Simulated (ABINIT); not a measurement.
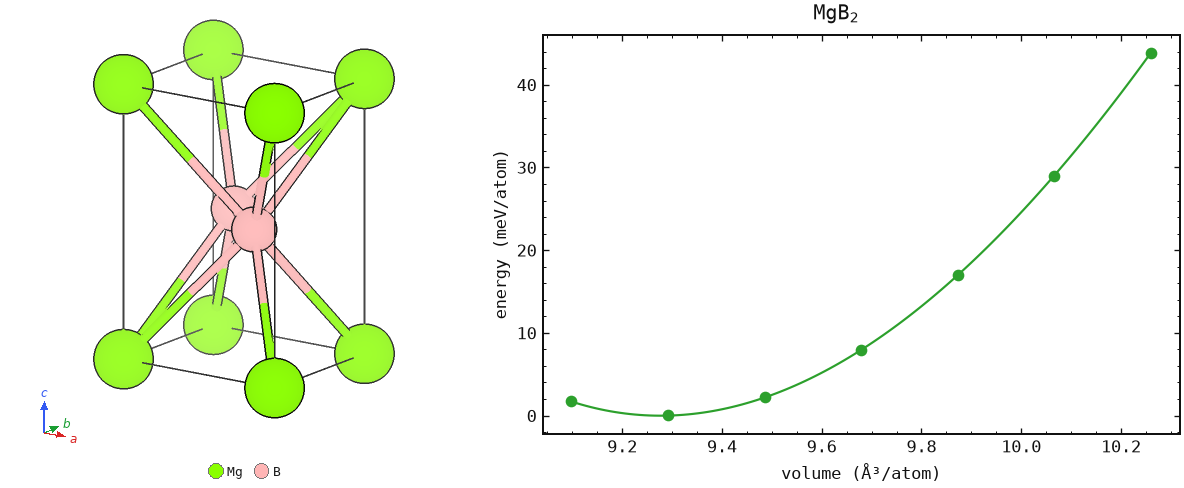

The picture above shows the energy against volume for MgB₂, space group P6/mmm (No. 191). The conventional cell is drawn beside the plot.

Cell as given: a = 3.085 Å, b = 3.085 Å, c = 3.523 Å, α = 90.00°, β = 90.00°, γ = 120.00°; 3 atoms.

Method: plane-wave DFT, no spin polarisation; energies at scaled volumes of the given cell, shape and fractions fixed, counted from the fit's minimum, third-order Birch-Murnaghan fit (ABINIT 10.8.3). Level: RPBE with D4.

- k mesh: 10×10×8
- occupations: Fermi–Dirac
- smearing width: 0.05 eV
- potentials: JTH PAW PBE v2.0
- wave cutoff: 408.2 eV
- program settings: ecut fine grid 816.342 eV

The numbers behind the figure:

| volume (Å³/atom) | energy (meV/atom) |
| --- | --- |
| 9.10 | 1.71 |
| 9.29 | 0.03 |
| 9.49 | 2.20 |
| 9.68 | 7.89 |
| 9.87 | 17.02 |
| 10.07 | 28.99 |
| 10.26 | 43.82 |

Limits of the calculation: pressures at fixed basis lie under the slope of the energies; the cutoff is too low for a sound stress, which is left out; shape and atomic fractions are frozen while scaling, which makes layered, chain and framework solids too stiff.

The RPBE+D4 equation of state behind this (3 atoms in its input) took 2.1 min (wall time) on one thread of Arm Neoverse V1. The host was shared, so the time is rough.
